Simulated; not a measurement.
# P: further runs on the relaxed cell, part 4 of 4

This session takes P and sets out to measure the bulk modulus from energies at several volumes.

DFT r2SCAN+D3(BJ), scalar-relativistic, plane waves, PAW. The steps go on from the part before.

### Step 7. Volume × 1.10

File input.yaml:

```yaml
crystal:
  lattice:
    - [1.6707207702, -5.5599418808, 0.0]
    - [1.6707207702, 5.5599418808, 0.0]
    - [0.0, 0.0, 4.6005215539]
  atoms:
    - { symbol: P, position: [0.9041862943, 0.0958137057, 0.0880646469] }
    - { symbol: P, position: [0.5958137057, 0.4041862943, 0.5880646469] }
    - { symbol: P, position: [0.0958137057, 0.9041862943, 0.9119353531] }
    - { symbol: P, position: [0.4041862943, 0.5958137057, 0.4119353531] }
basis:
  ecutwfc: 500
kpoints:
  mp_grid: { grid: [12, 12, 8] }
hamiltonian:
  xc: r2scan
  dispersion: d3bj
scf:
  occupations: { method: gaussian, width: 0.01 }
output:
  forces: true
  stress: true
  eigenvalues: true
relax:
  adjacent_minimum: "off"
  f_tol: 0.01
  max_steps: 30
  cell: { stress_tol: 0.1, fix: [volume] }
```

On the command line:

```bash
dft run input.yaml --threads 2 --pin off --max-ram 5120MiB --backend cpu --events-out ev --progress --plain --runs-dir out
```

Log:

```text
Warning: the engine holds no damping parameters fitted to this dispersion correction and functional, so the run takes those fitted to r2scan beside the three-body term, which d3bj leaves out (hamiltonian.dispersion, under Limitations)
Warning: RAYON_NUM_THREADS=2 ignored (pool sized by the plan → 2); use --threads N
Engine: dft, x86_64-unknown-linux-gnu
Pseudopotentials: kind: paw
Pseudopotential: P, paw, valence charge 5, recommended cutoff 500 eV (meta_gga), P.paw
Functional definition: r2SCAN
  parameter k0 = 0.174
  parameter k1 = 0.065
  parameter a1 = 4.9479
  exchange = r2scan_x(k0 = k0, k1 = k1, a1 = a1)
  correlation = r2scan_c
Crystal: 4 atoms, lattice volume = 85.470 Å³
Basis set: ecut = 500 eV, 2175 PW (Γ), exchange–correlation on 180×180×144 points (64 copies of the dense FFT grid, shifted against one another)
Bands: 14, of which v1, the nominal top of the filled ones, is band 10 counted from 1 (9 counted from 0)
Symmetry: 8 space group operations
Space group: Cmce (ITA 64), of the structure as read, at distance tolerance 4.4e-5 Å
k-points: 215 of 1152
Non-local potential: P, projectors of the file, l = 0: 2, l = 1: 2, l = 2: 2
PAW form: soft (Blöchl's): semilocal exchange-correlation on the pseudo side does not see the compensation charge
PAW frozen core: P, regenerated for the run's functional (the file was generated under x = pbe(κ = 0.804, μ = 0.2195149727645171), c = pbe(β = 0.06672455060314922))
PAW one-centre angular grid: P, 302 points (default); XC on 160 Gauss nodes
Initial density: superposition of atomic densities (neutral atoms: chi_scale 0, normalization atom), corrected by the library's trained network
Initial wavefunctions: pseudopotential atomic-orbital guess
Functional: x = r2scan, c = r2scan; τ floored in thin density (d = 2e-4 eV/Å³)
SCF iter   1: F=—  HF=-3037.220534 eV  |F-HF|=—  |Δ(HF+E_count)|=         —  Δρ=4.63e-3  dr2=2.34e-2  dr2_τ=2.78e-2  ethr=1.77e-3  ⟨swp⟩=7.9  Hψ=23074  notcnv=0
preconditioner: auto → none  [insulator: Δε(μ)=0.271 eV  Ē_g=9.263 eV  σ=0.010 eV  W_gap=1.00  n_scr=12 (ndim 8)  ℏωp=18.0 eV  f_vac=0.000  D(μ)=0.00/eV (n_scr^D=0)  ε∞_Penn≈4.8]
SCF iter   2: F=—  HF=-3037.244429 eV  |F-HF|=—  |Δ(HF+E_count)|=   2.39e-2  Δρ=2.15e-3  dr2=3.38e-3  dr2_τ=1.15e-4  ethr=1.17e-4  ⟨swp⟩=3.7  Hψ=8599  notcnv=0
SCF iter   3: F=—  HF=-3037.244292 eV  |F-HF|=—  |Δ(HF+E_count)|=   1.37e-4  Δρ=1.04e-3  dr2=7.36e-4  dr2_τ=2.02e-5  ethr=1.69e-5  ⟨swp⟩=3.0  Hψ=5974  notcnv=0  defer=2
SCF iter   4: F=—  HF=-3037.244299 eV  |F-HF|=—  |Δ(HF+E_count)|=   7.08e-6  Δρ=2.65e-4  dr2=4.25e-5  dr2_τ=1.63e-6  ethr=3.68e-6  ⟨swp⟩=2.1  Hψ=5395  notcnv=0
SCF iter   5: F=—  HF=-3037.244324 eV  |F-HF|=—  |Δ(HF+E_count)|=   2.47e-5  Δρ=4.76e-5  dr2=1.49e-6  dr2_τ=5.44e-8  ethr=2.12e-7  ⟨swp⟩=2.8  Hψ=6100  notcnv=0
SCF iter   6: F=-3037.244325 eV  HF=-3037.244325 eV  |F-HF|=1.89e-8  |Δ(HF+E_count)|=   9.52e-7  Δρ=6.30e-6  dr2=2.38e-8  dr2_τ=9.50e-10  ethr=5.00e-10  ⟨swp⟩=5.2  Hψ=18628  notcnv=0
SCF 1 converged in 6 iterations: F = -3037.244325 eV  dr2 = 2.38e-8
relax step   1: F+E_penalty+E_count = -3037.24432461 eV  Δ(F+E_penalty+E_count) = +0.000e0 eV  max|allowed force component| = 2.229e-1 eV/Å  Δτ_max = 0.0000 Å  P = -3.752 GPa  Ω = 85.470 Å³  fix = [volume]  reactions: volume -3.752 GPa  (6 SCF iters, dr2 threshold 1.00e-7 eV, accepted)
Basis set: ecut = 500 eV, 2155 PW (Γ), exchange–correlation on 180×180×144 points (64 copies of the dense FFT grid, shifted against one another)
Initial density: handed on by an earlier stage of this run
Initial wavefunctions: those handed on with the density
iter 1 solved again at ethr=1.06e-5 eV; its pass at ethr=3.10e-3 eV (dr2=2.12e-3 eV) is discarded
SCF iter   1: F=—  HF=-3037.253887 eV  |F-HF|=—  |Δ(HF+E_count)|=         —  Δρ=1.70e-3  dr2=2.16e-3  dr2_τ=2.44e-3  ethr=1.06e-5  ⟨swp⟩=2.7  Hψ=26853  notcnv=0
preconditioner: auto → none  [insulator: Δε(μ)=0.344 eV  Ē_g=9.351 eV  σ=0.010 eV  W_gap=1.00  n_scr=12 (ndim 8)  ℏωp=18.0 eV  f_vac=0.000  D(μ)=0.00/eV (n_scr^D=0)  ε∞_Penn≈4.7]
SCF iter   2: F=—  HF=-3037.260170 eV  |F-HF|=—  |Δ(HF+E_count)|=   6.28e-3  Δρ=8.52e-4  dr2=4.14e-4  dr2_τ=1.06e-5  ethr=1.06e-5  ⟨swp⟩=3.0  Hψ=6629  notcnv=0
SCF iter   3: F=—  HF=-3037.260297 eV  |F-HF|=—  |Δ(HF+E_count)|=   1.27e-4  Δρ=3.95e-4  dr2=1.01e-4  dr2_τ=1.73e-6  ethr=2.07e-6  ⟨swp⟩=2.0  Hψ=4949  notcnv=0
SCF iter   4: F=—  HF=-3037.260341 eV  |F-HF|=—  |Δ(HF+E_count)|=   4.39e-5  Δρ=8.03e-5  dr2=3.50e-6  dr2_τ=8.92e-8  ethr=5.05e-7  ⟨swp⟩=2.2  Hψ=4695  notcnv=0
SCF iter   5: F=-3037.260344 eV  HF=-3037.260344 eV  |F-HF|=8.16e-8  |Δ(HF+E_count)|=   2.55e-6  Δρ=1.68e-5  dr2=1.43e-7  dr2_τ=2.65e-9  ethr=2.00e-9  ⟨swp⟩=6.2  Hψ=19981  notcnv=0
SCF 2 converged in 5 iterations: F = -3037.260344 eV  dr2 = 1.43e-7
relax step   2: F+E_penalty+E_count = -3037.26034368 eV  Δ(F+E_penalty+E_count) = -1.602e-2 eV  max|allowed force component| = 1.841e-1 eV/Å  Δτ_max = 0.0207 Å  P = -2.446 GPa  Ω = 85.470 Å³  energy of the carried Pulay correction = -5.437e-18 eV  fix = [volume]  reactions: volume -2.446 GPa  (5 SCF iters, dr2 threshold 4.00e-7 eV, accepted)
Basis set: ecut = 500 eV, 2143 PW (Γ), exchange–correlation on 180×180×144 points (64 copies of the dense FFT grid, shifted against one another)
iter 1 solved again at ethr=3.04e-6 eV; its pass at ethr=3.10e-3 eV (dr2=6.09e-4 eV) is discarded
SCF iter   1: F=—  HF=-3037.263367 eV  |F-HF|=—  |Δ(HF+E_count)|=         —  Δρ=1.04e-3  dr2=6.23e-4  dr2_τ=8.78e-4  ethr=3.04e-6  ⟨swp⟩=3.1  Hψ=26484  notcnv=0
preconditioner: auto → none  [insulator: Δε(μ)=0.371 eV  Ē_g=9.408 eV  σ=0.010 eV  W_gap=1.00  n_scr=12 (ndim 8)  ℏωp=18.0 eV  f_vac=0.000  D(μ)=0.00/eV (n_scr^D=0)  ε∞_Penn≈4.6]
SCF iter   2: F=—  HF=-3037.264530 eV  |F-HF|=—  |Δ(HF+E_count)|=   1.16e-3  Δρ=5.29e-4  dr2=1.31e-4  dr2_τ=3.42e-6  ethr=3.04e-6  ⟨swp⟩=2.0  Hψ=5800  notcnv=0
SCF iter   3: F=—  HF=-3037.264603 eV  |F-HF|=—  |Δ(HF+E_count)|=   7.30e-5  Δρ=1.70e-4  dr2=4.73e-5  dr2_τ=6.46e-7  ethr=6.57e-7  ⟨swp⟩=2.3  Hψ=4898  notcnv=0
SCF iter   4: F=—  HF=-3037.264596 eV  |F-HF|=—  |Δ(HF+E_count)|=   7.43e-6  Δρ=4.17e-5  dr2=1.24e-6  dr2_τ=2.06e-8  ethr=2.36e-7  ⟨swp⟩=2.0  Hψ=4486  notcnv=0
SCF iter   5: F=-3037.264596 eV  HF=-3037.264596 eV  |F-HF|=1.79e-8  |Δ(HF+E_count)|=   3.46e-7  Δρ=1.16e-5  dr2=9.15e-8  dr2_τ=1.73e-9  ethr=2.00e-9  ⟨swp⟩=8.0  Hψ=17809  notcnv=0
SCF 3 converged in 5 iterations: F = -3037.264596 eV  dr2 = 9.15e-8
relax step   3: F+E_penalty+E_count = -3037.26459624 eV  Δ(F+E_penalty+E_count) = -4.253e-3 eV  max|allowed force component| = 2.277e-2 eV/Å  Δτ_max = 0.0127 Å  P = -1.624 GPa  Ω = 85.470 Å³  fix = [volume]  reactions: volume -1.624 GPa  (5 SCF iters, dr2 threshold 4.00e-7 eV, accepted)
iter 1 solved again at ethr=2.27e-7 eV; its pass at ethr=3.10e-3 eV (dr2=4.55e-5 eV) is discarded
SCF iter   1: F=—  HF=-3037.264778 eV  |F-HF|=—  |Δ(HF+E_count)|=         —  Δρ=2.14e-4  dr2=4.23e-5  dr2_τ=2.88e-5  ethr=2.27e-7  ⟨swp⟩=3.1  Hψ=25237  notcnv=0
preconditioner: auto → none  [insulator: Δε(μ)=0.354 eV  Ē_g=9.404 eV  σ=0.010 eV  W_gap=1.00  n_scr=12 (ndim 8)  ℏωp=18.0 eV  f_vac=0.000  D(μ)=0.00/eV (n_scr^D=0)  ε∞_Penn≈4.6]
SCF iter   2: F=—  HF=-3037.264841 eV  |F-HF|=—  |Δ(HF+E_count)|=   6.33e-5  Δρ=9.58e-5  dr2=5.36e-6  dr2_τ=1.61e-7  ethr=2.12e-7  ⟨swp⟩=2.2  Hψ=4880  notcnv=0
SCF iter   3: F=—  HF=-3037.264843 eV  |F-HF|=—  |Δ(HF+E_count)|=   1.27e-6  Δρ=5.03e-5  dr2=1.28e-6  dr2_τ=2.08e-8  ethr=2.68e-8  ⟨swp⟩=2.1  Hψ=4542  notcnv=0
SCF iter   4: F=—  HF=-3037.264843 eV  |F-HF|=—  |Δ(HF+E_count)|=   6.75e-7  Δρ=1.37e-5  dr2=1.31e-7  dr2_τ=2.42e-9  ethr=6.42e-9  ⟨swp⟩=2.3  Hψ=4898  notcnv=0
SCF iter   5: F=-3037.264843 eV  HF=-3037.264843 eV  |F-HF|=5.64e-10  |Δ(HF+E_count)|=   5.51e-8  Δρ=1.78e-6  dr2=1.89e-9  dr2_τ=2.28e-11  ethr=4.01e-10  ⟨swp⟩=6.8  Hψ=16037  notcnv=0
SCF 4 converged in 5 iterations: F = -3037.264843 eV  dr2 = 1.89e-9
relax step   4: F+E_penalty+E_count = -3037.26484333 eV  Δ(F+E_penalty+E_count) = -2.471e-4 eV  max|allowed force component| = 7.735e-3 eV/Å  Δτ_max = 0.0020 Å  P = -1.667 GPa  Ω = 85.470 Å³  energy of the carried Pulay correction = -1.359e-18 eV  fix = [volume]  reactions: volume -1.667 GPa  (5 SCF iters, dr2 threshold 8.01e-8 eV, accepted)
Initial wavefunctions: pseudopotential atomic-orbital guess (no wavefunctions were taken with the density)
iter 1 solved again at ethr=1.23e-6 eV; its pass at ethr=3.10e-3 eV (dr2=2.47e-4 eV) is discarded
SCF iter   1: F=—  HF=-3037.264837 eV  |F-HF|=—  |Δ(HF+E_count)|=         —  Δρ=9.98e-6  dr2=9.96e-9  dr2_τ=2.81e-8  ethr=1.23e-6  ⟨swp⟩=3.9  Hψ=33024  notcnv=0
eigensolver tolerance schedule: the retry pair's looser diagonalisation over-reported the residual by 24790.28 of it (diagonalisation noise at an unbounded share of the residual, at the tolerance the schedule requests for it); recorded, not acted on — ethr = c·dr2/N_el stays at c = 1.0e-1
preconditioner: auto → none  [insulator: Δε(μ)=0.355 eV  Ē_g=9.404 eV  σ=0.010 eV  W_gap=1.00  n_scr=12 (ndim 8)  ℏωp=18.0 eV  f_vac=0.000  D(μ)=0.00/eV (n_scr^D=0)  ε∞_Penn≈4.6]
SCF iter   2: F=—  HF=-3037.264846 eV  |F-HF|=—  |Δ(HF+E_count)|=   9.26e-6  Δρ=5.07e-6  dr2=2.56e-9  dr2_τ=3.24e-9  ethr=4.98e-11  ⟨swp⟩=4.5  Hψ=8612  notcnv=0
SCF iter   3: F=—  HF=-3037.264846 eV  |F-HF|=—  |Δ(HF+E_count)|=   3.05e-8  Δρ=2.26e-6  dr2=6.29e-10  dr2_τ=6.31e-10  ethr=1.28e-11  ⟨swp⟩=2.0  Hψ=5160  notcnv=0
SCF iter   4: F=-3037.264846 eV  HF=-3037.264846 eV  |F-HF|=7.00e-11  |Δ(HF+E_count)|=   7.39e-9  Δρ=3.13e-7  dr2=4.77e-11  dr2_τ=9.50e-12  ethr=1.00e-12  ⟨swp⟩=6.9  Hψ=16571  notcnv=0
SCF 5 converged in 4 iterations: F = -3037.264846 eV  dr2 = 4.77e-11
relax step   5: F+E_penalty+E_count = -3037.26484631 eV  Δ(F+E_penalty+E_count) = -2.976e-6 eV  max|allowed force component| = 7.755e-3 eV/Å  Δτ_max = 0.0000 Å  P = -1.667 GPa  Ω = 85.470 Å³  fix = [volume]  reactions: volume -1.667 GPa  stress off target by 4.01e-2 GPa on what of the cell is left free  SCF on the basis re-selected at this cell (its energy is not comparable with the rows above)  (4 SCF iters)
basis re-selected at this cell: Δ(F+E_penalty+E_count) = -2.976e-6 eV, ΔP = -0.000 GPa vs the last step (what re-selecting the basis moved, of the pressure what is left beyond the Pulay correction that the steps carried, after the strain that the cell walked since its last selection, with what the two solves' SCF thresholds leave and, on support functions, any second-order correction that the steps lacked; it is no measure of the basis error at this ecutwfc). This SCF's stress stands 4.01e-2 GPa from its target on what of the cell is left free (relax.cell.stress_tol is 1.00e-1 GPa) and its largest allowed force component is 7.75e-3 eV/Å (relax.f_tol is 1.00e-2 eV/Å): within both
SCF converged after 4 iterations
Free energy (F): -3037.264846 eV
Harris-Foulkes:  -3037.264846 eV  (|F-HF|=7.00e-11)
Internal energy: -3037.264846 eV  (E = F + TS)
E sigma→0 (E₀):  -3037.264846 eV
Fermi energy:    6.352757 eV
--- Per-component energies (eV) ---
  E_band       = -16.643165
  E_kinetic    = 278.772590
  E_local      = -373.401506  (includes V_loc(G=0)·N_el)
  E_nonlocal   = 133.110167
  E_hartree    = 111.634220
  E_xc         = -232.327808
  E_vxc        = -259.167238  (∫ρ·V_xc dr)
  E_paw        = -2303.021769  (= ΣΔE_a)
  E_vpaw       = -31.333385  (= ΣTr[D̂ρ^β])
  E_aug_tail   = 0.000002  (compensation charges beyond the density's cutoff)
  E_vtau       = 12.107786  (kinetic-family band-sum trace: ∫τ·v_τ [+ j·A + Jᵃ·Aᵃ] dr)
  E_ewald      = -651.056569
  E_disp       = -0.610804  (pairwise vdW)
  E_core_change = -0.363369  (= ΣΔE_core)
  E_smearing   = -0.000000  (= −TS)
  E_closure    = 0.000000  (closes the sum)
  Σ components = -3037.264846   (vs F -3037.264846, Δ=0.00e0)
--- Forces (eV/Å), atoms counted from 1 ---
  atom   1  P     -0.00000000     0.00369741     0.00775475
  atom   2  P      0.00000000    -0.00369741     0.00775475
  atom   3  P      0.00000000    -0.00369741    -0.00775475
  atom   4  P      0.00000000     0.00369741    -0.00775475
  max |Σ_I F_I| component: 3.47e-18 eV/Å
--- Stress (GPa, compression-positive) ---
       -1.698011       0.000000       0.000000
        0.000000      -1.675260       0.000000
        0.000000       0.000000      -1.626506
  P = ⅓ Tr σ = -1.6666 GPa (-16.666 kbar)
--- Band table (eV; the first three rows and the last of 215) ---
  k-point 0: bands = ["-10.1936", "-7.4215", "-3.9759", "-0.6597", "1.0744", "1.2187", "2.0284", "3.4713", "3.6046", "5.1367", "6.9799", "7.5271", "8.4355", "9.2037"]
  k-point 1: bands = ["-10.1129", "-7.5566", "-3.9575", "-0.8652", "0.9303", "1.5357", "2.0883", "3.5549", "3.9392", "4.5607", "7.4590", "7.7518", "8.3063", "9.1355"]
  k-point 2: bands = ["-9.8751", "-7.9314", "-3.8266", "-1.4742", "0.9550", "2.2611", "2.3576", "3.4022", "3.6021", "4.7571", "7.7500", "7.9793", "8.7694", "9.0439"]
  k-point 214: bands = ["-8.9611", "-8.9611", "-3.3345", "-3.3345", "2.8227", "2.8227", "3.2638", "3.2638", "4.1843", "4.1843", "7.9228", "7.9228", "9.0886", "9.0886"]
--- Relaxed structure (4 steps of the walk, 4 accepted, 1 SCFs on fresh bases) ---
  F+E_penalty+E_count = -3037.26484631 eV   max|allowed force component| = 7.755e-3 eV/Å   (the final SCF, on the basis selected at the relaxed cell)
  cell:  # Å, volume = 85.4695 Å³
    - [1.651087773511746, -5.631819555775055, 0.0]
    - [1.651087773511746, 5.631819555775055, 0.0]
    - [0.0, 0.0, 4.595812482912089]
  atoms:
    - { symbol: P, position: [0.9068316430430803, 0.09316835695691955, 0.0898060381632391] }
    - { symbol: P, position: [0.5931683569569195, 0.4068316430430804, 0.5898060381632391] }
    - { symbol: P, position: [0.09316835695691955, 0.9068316430430803, 0.9101939618367608] }
    - { symbol: P, position: [0.4068316430430804, 0.5931683569569195, 0.41019396183676093] }
```

Wall time 2.8 min (2 threads of Intel Xeon at 2.50GHz (Skylake/Cascade Lake), shared host); peak memory 0.96 GiB.

Step by step:

| step | E - E(step 1) (eV/cell) | largest force component (eV/Å) | pressure (GPa) | volume (Å³) |
| --- | --- | --- | --- | --- |
| 1 | 0.0000 | 0.2229 | -3.75 | 85.47 |
| 2 | -0.0160 | 0.1841 | -2.45 | 85.47 |
| 3 | -0.0203 | 0.0228 | -1.62 | 85.47 |
| 4 | -0.0205 | 0.0077 | -1.67 | 85.47 |
| 5 | -0.0205 | 0.0078 | -1.67 | 85.47 |

Step 1 is the start. Step 5 repeats the geometry before it on a plane-wave basis chosen anew for that cell, so its energy need not be comparable with the rows above.

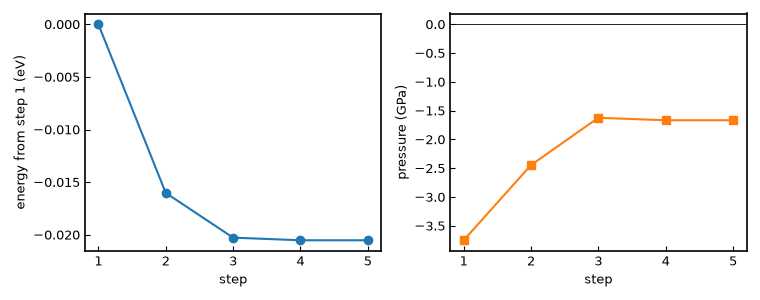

Energy and pressure along the relaxation.

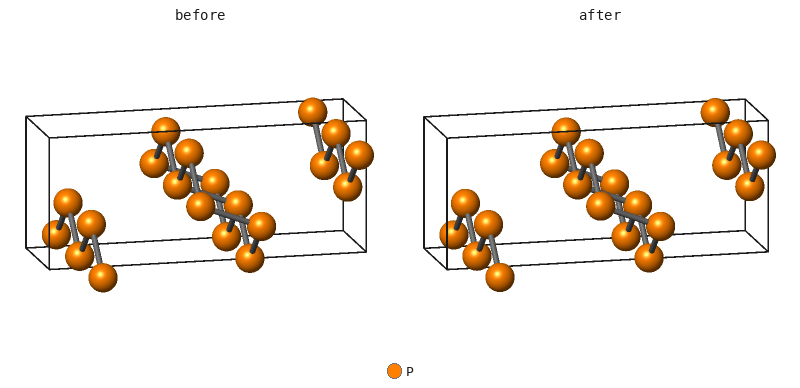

The structure before (left) and after (right) the relaxation, drawn at the same scale.

Lengths and angles in the start's conventional setting:

|  | before | after | change |
| --- | --- | --- | --- |
| a (Å) | 3.341 | 3.302 | -1.2 % |
| b (Å) | 11.120 | 11.264 | +1.3 % |
| c (Å) | 4.601 | 4.596 | -0.1 % |
| volume (Å³/atom) | 21.37 | 21.37 | 0.0 % |
| shortest distance (Å) | 2.239 | 2.212 | -1.2 % |
| space group (0.01 Å) | Cmce | Cmce | same |

The run keeps the 8 symmetry operations of the start, so it could not have lowered the symmetry.

### Step 8. Point at V/V0 = 0.88

File input.yaml:

```yaml
crystal:
  lattice:
    - [1.6265415703, -5.0269355356, 0.0]
    - [1.6265415703, 5.0269355356, 0.0]
    - [0.0, 0.0, 4.1812169002]
  atoms:
    - { symbol: P, position: [0.8950148876, 0.1049851124, 0.0770471243] }
    - { symbol: P, position: [0.6049851124, 0.3950148876, 0.5770471243] }
    - { symbol: P, position: [0.1049851124, 0.8950148876, 0.9229528757] }
    - { symbol: P, position: [0.3950148876, 0.6049851124, 0.4229528757] }
basis:
  ecutwfc: 500
kpoints:
  mp_grid: { grid: [12, 12, 8] }
hamiltonian:
  xc: r2scan
  dispersion: d3bj
scf:
  occupations: { method: gaussian, width: 0.01 }
output:
  forces: true
  stress: true
  eigenvalues: true
relax:
  adjacent_minimum: "off"
  f_tol: 0.01
  max_steps: 30
  cell: { stress_tol: 0.1, fix: [volume] }
```

On the command line:

```bash
dft run input.yaml --threads 2 --pin off --max-ram 5120MiB --backend cpu --events-out ev --progress --plain --runs-dir out
```

Log (excerpt; [...] marks lines left out):

```text
[...]
relax step   6: F+E_penalty+E_count = -3037.19344177 eV  Δ(F+E_penalty+E_count) = -6.250e-6 eV  max|allowed force component| = 3.758e-3 eV/Å  Δτ_max = 0.0000 Å  P = +4.635 GPa  Ω = 68.376 Å³  fix = [volume]  reactions: volume +4.635 GPa  stress off target by 3.31e-2 GPa on what of the [...]
SCF converged after 4 iterations
Free energy (F): -3037.193442 eV
[...]
E sigma→0 (E₀):  -3037.193442 eV
[...]
    - [1.6439295975374213, -5.020481348048371, 0.0]
    - [1.6439295975374213, 5.020481348048371, 0.0]
    - [0.0, 0.0, 4.142310099824121]
  atoms:
    - { symbol: P, position: [0.8933666413742769, 0.10663335862572315, 0.07383163138071941] }
    - { symbol: P, position: [0.6066333586257231, 0.39336664137427674, 0.5738316313807196] }
    - { symbol: P, position: [0.10663335862572315, 0.8933666413742769, 0.9261683686192808] }
    - { symbol: P, position: [0.39336664137427674, 0.6066333586257231, 0.4261683686192807] }
```

Run time: 2.9 min. Hardware: 2 threads of Intel Xeon at 2.50GHz (Skylake/Cascade Lake), shared host; peak memory 0.8 GiB.

### Step 9. Fit of the equation of state

```csv
volume (Å³/atom),energy above the lowest point (meV/atom),pressure (GPa),gap on the mesh (eV)
17.094,29.6,4.63,0.00
17.677,15.5,3.16,0.00
18.259,6.5,1.86,0.00
18.842,1.6,0.89,0.06
19.425,0.0,0.00,0.05
20.008,1.3,-0.67,0.10
20.590,4.7,-1.19,0.22
21.367,11.8,-1.67,0.36
```

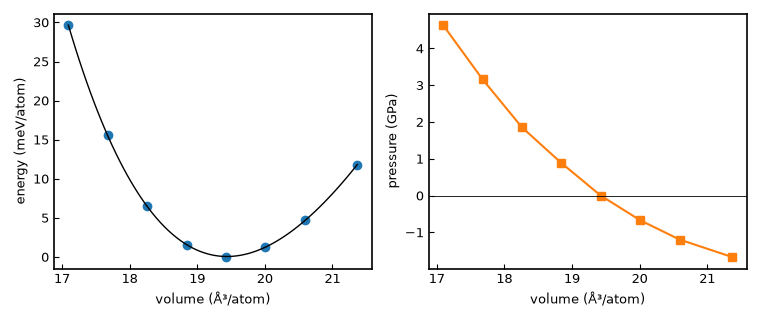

Energy with the third-order Birch-Murnaghan fit and pressure against volume.

### Step 10. What came out

This closing draws on all 4 parts.

```
                     quantity          value
equilibrium volume of the fit  19.44 Å³/atom
                 bulk modulus         25 GPa
      its pressure derivative            6.1
```

**Reading.** The fit puts the minimum at 19.44 Å³/atom with B = 25 GPa and B' = 6.1. A measured bulk modulus of P is 29.8 GPa (300 K; powder; “Anisotropic thermo-mechanical response of layered hexagonal boron nitride and black phosphorus: application as a simultaneous pressure and temperature sensor”, 2023, arxiv:2307.07533); the calculated 25 GPa misses it by -17.1 %. The calculation is for zero temperature. The gap on the mesh closes under compression.
